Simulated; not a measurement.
# Relaxation around Cl on the O site in SnO₂

Cl on the O site in SnO₂, a crystal with space group P4₂/mnm: neutral, in a supercell of 72 atoms whose total spin moment was set to 1 μB. The atoms were relaxed with r²SCAN.

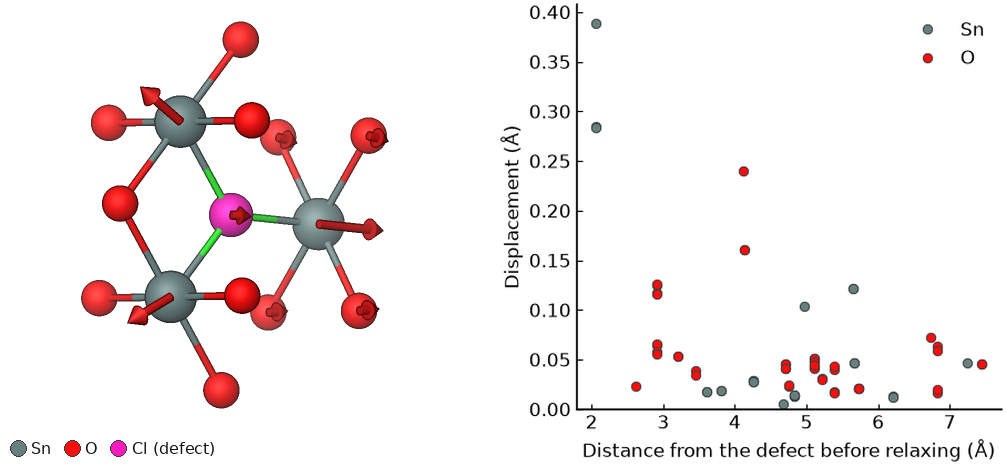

Left: the surroundings of the defect before relaxing, with arrows 4 times as long as the displacements. Right: how far each other atom moves.

The nearest neighbours of the Cl atom are three Sn. Their distance from it grows from 2.06 to 2.38 Å on average. Cl itself leaves the site's centre by 0.10 Å. The largest displacement of another atom is 0.39 Å; beyond 4.8 Å, half the shortest distance between a defect and its periodic image, no atom moves by more than 0.13 Å.

The run (relaxation of atoms, r2SCAN, spin-polarised, Sn24ClO47, 72 atoms, k-mesh 1×1×1, cutoff 500 eV) took 7.9 min on 4 threads of Intel Xeon Platinum 8259CL at 2.50GHz (Skylake/Cascade Lake), shared host.
